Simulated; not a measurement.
**SrCd: 5 runs along one coordinate**

System: SrCd (2 atoms in the cell).
Method: DFT r2SCAN, scalar-relativistic, plane waves, PAW, no spin polarisation.

The 5 runs differ only in the geometry, by a strain of the cell at fixed fractional positions. Against run 3, the strain is εxx = η and εyy = η. The structure derives from an entry of the Crystallography Open Database.

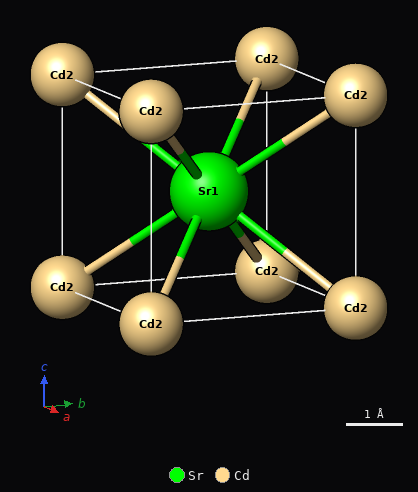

Figure 1. The structure of run 3 (ball-and-stick view of the cell of the calculation, seen slightly off an axis; atoms are numbered from 1 in the order of the input). An atom can appear more than once, as a periodic image.

**Input of run 3**
```yaml
crystal:
  lattice:
    - [4.003, 0.0, 0.0]
    - [0.0, 4.003, 0.0]
    - [0.0, 0.0, 3.88291]
  atoms:
    - { symbol: Sr, position: [0.5, 0.5, 0.5] }
    - { symbol: Cd, position: [0.0, 0.0, 0.0] }
basis:
  ecutwfc: 500
kpoints:
  mp_grid: { grid: [12, 12, 12] }
hamiltonian:
  xc: r2scan
scf:
  occupations: { method: gaussian, width: 0.15 }
output:
  forces: true
  stress: true
  eigenvalues: true
```

Command:
```bash
dft run input.yaml --threads 1 --pin off --max-ram 2560MiB --backend cpu --events-out ev --progress --plain --runs-dir out
```

Run 4 differs from it as follows:
```diff
-    - [4.003, 0.0, 0.0]
-    - [0.0, 4.003, 0.0]
+    - [4.063045, 0.0, 0.0]
+    - [0.0, 4.063045, 0.0]
```

**Results, with one run withheld**

| run | strain parameter η (%) | free energy per atom, from the lowest run given (meV) | pressure (GPa) |
| --- | --- | --- | --- |
| 1 | −3.0000 | 36.82 | 4.07 |
| 2 | −1.5000 | 17.62 | 2.83 |
| 3 | 0.0000 | 5.49 | 1.75 |
| 4 | 1.5000 | ? | ? |
| 5 | 3.0000 | 0.00 | −0.02 |

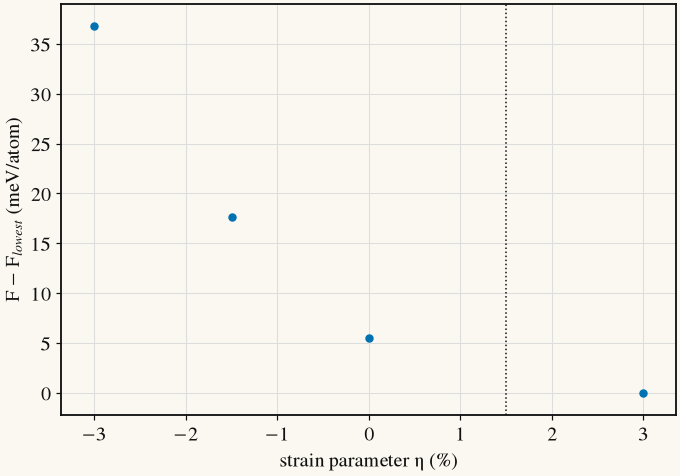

Figure 2. Free energy per atom of the runs given; the dotted line marks run 4.

Fit the runs given and predict run 4.

A quadratic polynomial in the coordinate, fitted to the 4 runs given, misses them by at most 0.18 meV per atom. With x = η + 0.3750, it reads F = 7.8562 − 7.2078 x + 1.4479 x² (meV per atom). At run 4 it gives −0.57 meV per atom, and the run itself gives −0.19. The fit has its minimum at η = 2.1141 %.

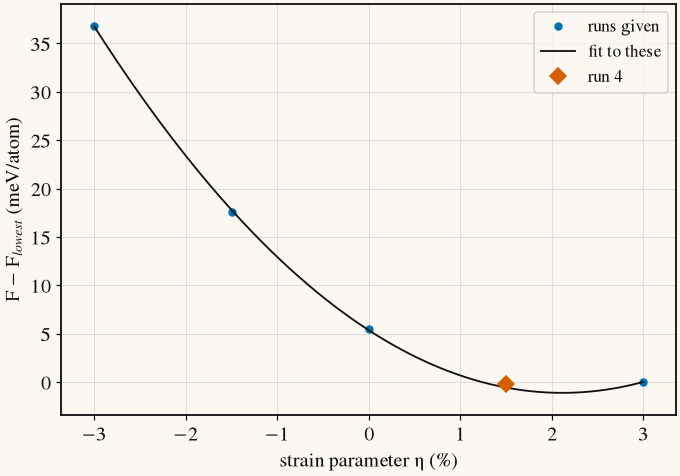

Figure 3. The fit and the withheld run.

**Output, shortened to warnings, some set-up lines, iterations and results (run 4)**
```
Basis set: ecut = 500 eV, 1663 PW (Γ), exchange–correlation on 120×120×120 points (64 copies of the dense FFT grid, shifted against one another)
Symmetry: 16 space group operations
k-points: 196 of 1728
Initial density: superposition of atomic densities (neutral atoms: chi_scale 0, normalization atom), corrected by the library's trained network
[...]
SCF iter   1: F=—  HF=-11823.924337 eV  |F-HF|=—  |Δ(HF+E_count)|=         —  Δρ=4.34e-3  dr2=1.44e-2  dr2_τ=7.24e-3  ethr=1.77e-3  ⟨swp⟩=6.2  Hψ=19922  notcnv=0
SCF iter   2: F=—  HF=-11823.976909 eV  |F-HF|=—  |Δ(HF+E_count)|=   5.26e-2  Δρ=2.88e-3  dr2=8.53e-3  dr2_τ=2.83e-4  ethr=4.80e-5  ⟨swp⟩=2.0  Hψ=8022  notcnv=0  defer=17
SCF iter   3: F=—  HF=-11823.976771 eV  |F-HF|=—  |Δ(HF+E_count)|=   1.38e-4  Δρ=8.00e-4  dr2=9.62e-4  dr2_τ=7.09e-5  ethr=2.84e-5  ⟨swp⟩=2.9  Hψ=5825  notcnv=0  defer=17
SCF iter   4: F=—  HF=-11823.976811 eV  |F-HF|=—  |Δ(HF+E_count)|=   4.00e-5  Δρ=3.79e-4  dr2=9.05e-5  dr2_τ=5.09e-6  ethr=3.21e-6  ⟨swp⟩=2.2  Hψ=5371  notcnv=0  defer=17
SCF iter   5: F=—  HF=-11823.976803 eV  |F-HF|=—  |Δ(HF+E_count)|=   8.49e-6  Δρ=9.61e-5  dr2=1.19e-5  dr2_τ=4.63e-7  ethr=3.02e-7  ⟨swp⟩=2.2  Hψ=5499  notcnv=0  defer=17
SCF iter   6: F=—  HF=-11823.976807 eV  |F-HF|=—  |Δ(HF+E_count)|=   4.55e-6  Δρ=1.96e-5  dr2=2.29e-7  dr2_τ=1.73e-8  ethr=3.97e-8  ⟨swp⟩=2.0  Hψ=5708  notcnv=0  defer=17
SCF iter   7: F=-11823.976808 eV  HF=-11823.976808 eV  |F-HF|=2.48e-8  |Δ(HF+E_count)|=   3.71e-7  Δρ=5.20e-6  dr2=2.07e-8  dr2_τ=2.37e-9  ethr=3.33e-10  ⟨swp⟩=8.4  Hψ=19680  …
SCF 1 converged in 7 iterations: F = -11823.976808 eV  dr2 = 2.07e-8
SCF converged after 7 iterations
Free energy (F): -11823.976808 eV
Harris-Foulkes:  -11823.976808 eV  (|F-HF|=2.48e-8)
Internal energy: -11823.960556 eV  (E = F + TS)
E sigma→0 (E₀):  -11823.968682 eV
Entropy (-TS):   -0.016252 eV (-8.126 meV/atom)
Fermi energy:    9.223661 eV
--- Per-component energies (eV) ---
  E_band       = -613.456514
  E_kinetic    = 750.320174
  E_local      = -4452.919076  (includes V_loc(G=0)·N_el)
  E_nonlocal   = 233.187249
  E_hartree    = 1925.817911
  E_xc         = -331.694804
  E_vxc        = -424.309869  (∫ρ·V_xc dr)
  E_paw        = -6819.189095  (= ΣΔE_a)
  E_vpaw       = -598.870800  (= ΣTr[D̂ρ^β])
  E_aug_tail   = 0.000005  (compensation charges beyond the density's cutoff)
  E_vtau       = 27.497320  (kinetic-family band-sum trace: ∫τ·v_τ [+ j·A + Jᵃ·Aᵃ] dr)
  E_ewald      = -3128.772113
  E_core_change = -0.710807  (= ΣΔE_core)
  E_smearing   = -0.016252  (= −TS)
  E_closure    = 0.000000  (closes the sum)
  Σ components = -11823.976808   (vs F -11823.976808, Δ=0.00e0)
--- Forces (eV/Å), atoms counted from 1 ---
  atom   1  Sr     0.00000000     0.00000000     0.00000000
  atom   2  Cd     0.00000000     0.00000000     0.00000000
  max |Σ_I F_I| component: 5.52e-30 eV/Å
--- Stress (GPa, compression-positive) ---
        0.449080       0.000000       0.000000
        0.000000       0.449080       0.000000
        0.000000       0.000000       1.521925
  P = ⅓ Tr σ = 0.8067 GPa (8.067 kbar)
```

Cost: 5 timed runs behind this (r2SCAN single point; inputs of 2 atoms) took 9.9 to 25 s of wall time each (median 23 s), on one thread of Arm Neoverse V2. The hosts were shared with other jobs. The program was a development build.
